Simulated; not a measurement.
## Single-point calculation, with input and output: Ca$_{3}$PbO

- system: Ca$_{3}$PbO (5 atoms in the cell)
- method: DFT r2SCAN, scalar-relativistic, plane waves, PAW, no spin polarisation

The structure derives from an entry of the Crystallography Open Database. It belongs to a series of runs on one base structure; here: volume × 1.10.

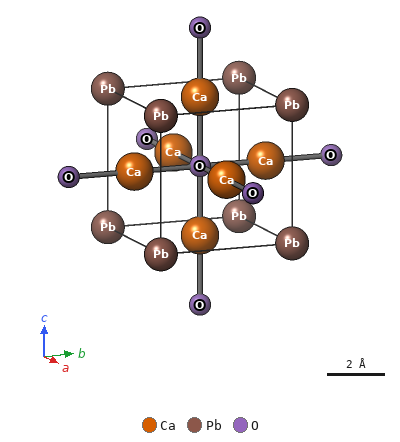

Figure 1. The structure as given in the input (ball-and-stick view of the cell of the calculation, seen slightly off an axis; bonded neighbours outside the cell are drawn too). An atom can appear more than once, as a periodic image.

### Input
```yaml
crystal:
  lattice:
    - [4.9929475033, 0.0, 0.0]
    - [0.0, 4.9929475033, 0.0]
    - [0.0, 0.0, 4.9929475033]
  atoms:
    - { symbol: Ca, position: [0.0, 0.5, 0.5] }
    - { symbol: Ca, position: [0.5, 0.0, 0.5] }
    - { symbol: Ca, position: [0.5, 0.5, 0.0] }
    - { symbol: Pb, position: [0.0, 0.0, 0.0] }
    - { symbol: O, position: [0.5, 0.5, 0.5] }
basis:
  ecutwfc: 500
kpoints:
  mp_grid: { grid: [8, 8, 8] }
hamiltonian:
  xc: r2scan
scf:
  occupations: { method: gaussian, width: 0.01 }
output:
  forces: true
  stress: true
  eigenvalues: true
  write_density: true
  write_potential: true
  elf: true
  volumetric_format: npy
```

Run on 1 thread of Arm Neoverse N1, 24 GiB of memory available, shared host.

Run as:
```bash
dft run input.yaml --threads 1 --pin off --max-ram 2560MiB --backend cpu --events-out ev --progress --plain --runs-dir out
```

### Output
```
Engine: dft, aarch64-unknown-linux-gnu
Pseudopotentials: kind: paw
Pseudopotential: Ca, paw, valence charge 10, recommended cutoff 500 eV (meta_gga), Ca.paw
Pseudopotential: Pb, paw, valence charge 14, recommended cutoff 500 eV (meta_gga), Pb.paw
Pseudopotential: O, paw, valence charge 6, recommended cutoff 500 eV (meta_gga), O.paw
Functional definition: r2SCAN
  parameter k0 = 0.174
  parameter k1 = 0.065
  parameter a1 = 4.9479
  exchange = r2scan_x(k0 = k0, k1 = k1, a1 = a1)
  correlation = r2scan_c
Crystal: 5 atoms, lattice volume = 124.472 Å³
Basis set: ecut = 500 eV, 3119 PW (Γ), exchange–correlation on 160×160×160 points (64 copies of the dense FFT grid, shifted against one another)
Bands: 30, of which v1, the nominal top of the filled ones, is band 25 counted from 1 (24 counted from 0)
Symmetry: 48 space group operations
Space group: Pm-3m (ITA 221), of the structure as read, at distance tolerance 5.0e-5 Å
k-points: 35 of 512
Non-local potential: Ca, projectors of the file, l = 0: 3, l = 1: 2, l = 2: 2
Non-local potential: Pb, projectors of the file, l = 0: 2, l = 1: 2, l = 2: 2, l = 3: 2
Non-local potential: O, projectors of the file, l = 0: 2, l = 1: 2, l = 2: 1
PAW form: soft (Blöchl's): semilocal exchange-correlation on the pseudo side does not see the compensation charge
PAW frozen core: Ca, regenerated for the run's functional (the file was generated under x = pbe(κ = 0.804, μ = 0.2195149727645171), c = pbe(β = 0.06672455060314922))
PAW frozen core: Pb, regenerated for the run's functional (the file was generated under x = pbe(κ = 0.804, μ = 0.2195149727645171), c = pbe(β = 0.06672455060314922))
PAW frozen core: O, regenerated for the run's functional (the file was generated under x = pbe(κ = 0.804, μ = 0.2195149727645171), c = pbe(β = 0.06672455060314922))
PAW one-centre angular grid: Ca, 302 points (default); XC on 160 Gauss nodes
PAW one-centre angular grid: Pb, 590 points (default); XC on 160 Gauss nodes
PAW one-centre angular grid: O, 302 points (default); XC on 160 Gauss nodes
Initial density: superposition of atomic densities (neutral atoms: chi_scale 0, normalization atom), corrected by the library's trained network
Initial wavefunctions: pseudopotential atomic-orbital guess
Functional: x = r2scan, c = r2scan; τ floored in thin density (d = 2e-4 eV/Å³)
SCF iter   1: F=—  HF=-17960.363931 eV  |F-HF|=—  |Δ(HF+E_count)|=         —  Δρ=8.56e-3  dr2=1.49e-1  dr2_τ=6.32e-2  ethr=1.77e-3  ⟨swp⟩=10.0  Hψ=5605  notcnv=0
preconditioner: auto → Resta (q_TF=auto, 2.344 Å⁻¹)  ε∞=5.2  [insulator: Δε(μ)=0.399 eV  Ē_g=6.106 eV  σ=0.010 eV  W_gap=1.00  n_scr=26 (ndim 8)  ℏωp=12.5 eV  f_vac=0.000  D(μ)=0.00/eV (n_scr^D=0)  ε∞_Penn≈5.2]
SCF iter   2: F=—  HF=-17960.514895 eV  |F-HF|=—  |Δ(HF+E_count)|=   1.51e-1  Δρ=4.21e-3  dr2=3.63e-2  dr2_τ=1.57e-3  ethr=2.98e-4  ⟨swp⟩=3.0  Hψ=2029  notcnv=0  defer=35
SCF iter   3: F=—  HF=-17960.508231 eV  |F-HF|=—  |Δ(HF+E_count)|=   6.66e-3  Δρ=1.38e-3  dr2=3.78e-3  dr2_τ=4.80e-4  ethr=7.26e-5  ⟨swp⟩=4.0  Hψ=2229  notcnv=0  defer=35
SCF iter   4: F=—  HF=-17960.508064 eV  |F-HF|=—  |Δ(HF+E_count)|=   1.66e-4  Δρ=7.24e-4  dr2=6.77e-4  dr2_τ=8.42e-5  ethr=7.56e-6  ⟨swp⟩=2.7  Hψ=1654  notcnv=0  defer=35
SCF iter   5: F=—  HF=-17960.508080 eV  |F-HF|=—  |Δ(HF+E_count)|=   1.56e-5  Δρ=2.22e-4  dr2=7.60e-5  dr2_τ=4.70e-6  ethr=1.35e-6  ⟨swp⟩=2.0  Hψ=1610  notcnv=0  defer=35
SCF iter   6: F=—  HF=-17960.508090 eV  |F-HF|=—  |Δ(HF+E_count)|=   1.04e-5  Δρ=4.95e-5  dr2=4.74e-6  dr2_τ=2.61e-7  ethr=1.52e-7  ⟨swp⟩=2.0  Hψ=1506  notcnv=0  defer=35
SCF iter   7: F=—  HF=-17960.508091 eV  |F-HF|=—  |Δ(HF+E_count)|=   2.68e-7  Δρ=2.45e-5  dr2=1.20e-6  dr2_τ=3.55e-8  ethr=9.48e-9  ⟨swp⟩=2.0  Hψ=1260  notcnv=0  defer=35
SCF iter   8: F=-17960.508091 eV  HF=-17960.508091 eV  |F-HF|=2.27e-8  |Δ(HF+E_count)|=   3.67e-8  Δρ=4.27e-6  dr2=2.71e-8  dr2_τ=1.10e-9  ethr=2.00e-10  ⟨swp⟩=13.4  Hψ=7626  notcnv=0
SCF 1 converged in 8 iterations: F = -17960.508091 eV  dr2 = 2.71e-8
  greatest PAW one-centre occupation: 0.995 electrons in one spin orbital (limit 2), on the Ca atom at site 0 (counted from 0), in its partial waves of l = 0
```

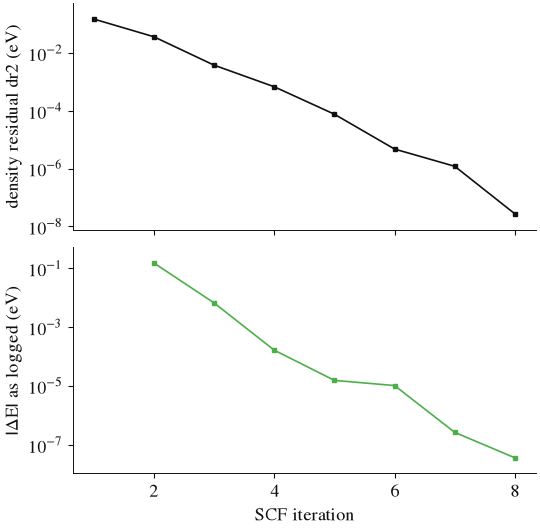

Figure 2. Convergence of the self-consistent field: density residual dr2 and size of the energy change against the SCF iteration. The residual falls at every step.

```
SCF converged after 8 iterations
Free energy (F): -17960.508091 eV
Harris-Foulkes:  -17960.508091 eV  (|F-HF|=2.27e-8)
Internal energy: -17960.508091 eV  (E = F + TS)
E sigma→0 (E₀):  -17960.508091 eV
Fermi energy:    8.842965 eV
--- Per-component energies (eV) ---
  E_band       = -510.935279
  E_kinetic    = 1298.805386
  E_local      = -3625.742904  (includes V_loc(G=0)·N_el)
  E_nonlocal   = 586.089601
  E_hartree    = 1290.762733
  E_xc         = -690.460449
  E_vxc        = -831.413864  (∫ρ·V_xc dr)
  E_paw        = -13189.954600  (= ΣΔE_a)
  E_vpaw       = -573.000224  (= ΣTr[D̂ρ^β])
  E_aug_tail   = 0.000989  (compensation charges beyond the density's cutoff)
  E_vtau       = 52.797037  (kinetic-family band-sum trace: ∫τ·v_τ [+ j·A + Jᵃ·Aᵃ] dr)
  E_ewald      = -3630.280414
  E_core_change = 0.271566  (= ΣΔE_core)
  E_smearing   = -0.000000  (= −TS)
  E_closure    = 0.000000  (closes the sum)
  Σ components = -17960.508091   (vs F -17960.508091, Δ=0.00e0)
--- Forces (eV/Å), atoms counted from 1 ---
  atom   1  Ca     0.00000000     0.00000000     0.00000000
  atom   2  Ca     0.00000000    -0.00000000     0.00000000
  atom   3  Ca    -0.00000000    -0.00000000    -0.00000000
  atom   4  Pb    -0.00000000     0.00000000    -0.00000000
  atom   5  O      0.00000000    -0.00000000     0.00000000
  max |Σ_I F_I| component: 1.04e-28 eV/Å
--- Stress (GPa, compression-positive) ---
       -4.505595       0.000000       0.000000
        0.000000      -4.505595       0.000000
        0.000000       0.000000      -4.505595
  P = ⅓ Tr σ = -4.5056 GPa (-45.056 kbar)
--- Band table (eV; the first three rows and the last of 35) ---
  k-point 0: bands = ["-34.7946", "-34.7418", "-34.7418", "-15.0448", "-15.0448", "-15.0448", "-14.8966", "-14.8966", "-14.8966", "-14.7796", "-14.7796", "-14.7796", "-11.0499", "-7.9007", "-7.9007", "-7.9007", "-7.8929", "-7.8929", "-0.2026", "4.4307", "4.4307", "4.4307", "8.6941", "8.6941", "8.6941", "8.9917", "8.9917", "9.8131", "9.8131", "9.8131"]
  k-point 1: bands = ["-34.7928", "-34.7435", "-34.7417", "-15.0424", "-15.0391", "-15.0391", "-14.8985", "-14.8985", "-14.8975", "-14.8009", "-14.7836", "-14.7836", "-11.0146", "-7.9006", "-7.9000", "-7.9000", "-7.8922", "-7.8910", "-0.1525", "4.3239", "4.4205", "4.4205", "7.6511", "8.4942", "8.4942", "9.0971", "9.4349", "9.8581", "10.1156", "10.1156"]
  k-point 2: bands = ["-34.7878", "-34.7483", "-34.7417", "-15.0339", "-15.0238", "-15.0238", "-14.9045", "-14.9045", "-14.8998", "-14.8542", "-14.7935", "-14.7935", "-10.9301", "-7.9005", "-7.8984", "-7.8984", "-7.8905", "-7.8864", "-0.0241", "4.0852", "4.3960", "4.3960", "6.5601", "8.1846", "8.1846", "9.3912", "9.8289", "9.9807", "10.7195", "10.7195"]
  k-point 34: bands = ["-34.7587", "-34.7587", "-34.7587", "-15.4166", "-15.0337", "-15.0337", "-15.0337", "-14.8149", "-14.8149", "-14.8149", "-14.7487", "-14.7487", "-10.4071", "-7.9052", "-7.9052", "-7.9052", "-7.8739", "-7.8739", "0.4972", "3.4964", "3.4964", "3.4964", "6.9741", "6.9741", "6.9741", "9.9367", "9.9367", "9.9367", "11.5233", "11.5233"]
```

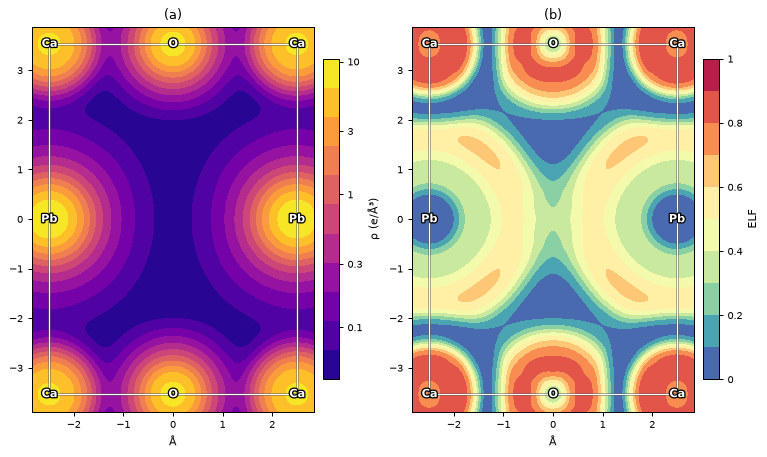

Figure 3. (a) valence charge density (pseudo); (b) electron localisation function on the (011) plane of the conventional cell. Atoms in the plane: Ca, Pb and O. Ca–O (2.50 Å): ρ is about 0.2 e/Å³ halfway; the ELF is about 0.05 at the midpoint (ionic bonding with no shared pair). Away from the nuclei the density in this plane falls to 0.04 e/Å³ at its lowest. The strong features right at Ca lie inside the PAW spheres (semicore, d or f shells) and say nothing about bonding. Core electrons are frozen (PAW), so the fields are smoothed inside the atomic spheres.

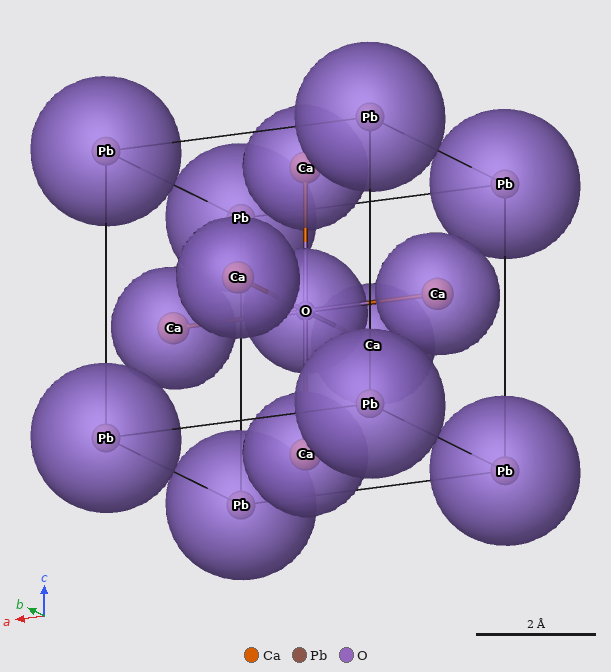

Figure 4. Isosurface of the valence charge density (pseudo) at 0.3 e/Å³ (purple), seen at an oblique angle. Sticks mark near contacts. The outline is the cell set on symmetry axes. At this value the density breaks into separate islands; it holds about 80 % of the electrons treated as valence (semicore included). It is pinched off along the Ca–O (2.50 Å) and Ca–Pb (3.53 Å) contacts. On the grid the lowest density along these lines, outside the cores, is 0.2 e/Å³ (Ca–O, 2.50 Å) and 0.09 e/Å³ (Ca–Pb, 3.53 Å).

### Results in brief

```tsv
quantity	value
outcome	converged
space group (tolerance 0.01 Å)	Pm-3m (221)
electrons treated	50
free energy	−17960.5081 eV
Fermi energy	8.843 eV
gap on the k-point mesh	0.30 eV
pressure	−4.51 GPa
largest force (length of the vector)	under 0.001 eV/Å
wall time	47 s
peak memory	0.69 GiB
```

### Remarks

Spin–orbit coupling is left out, which matters for Pb.
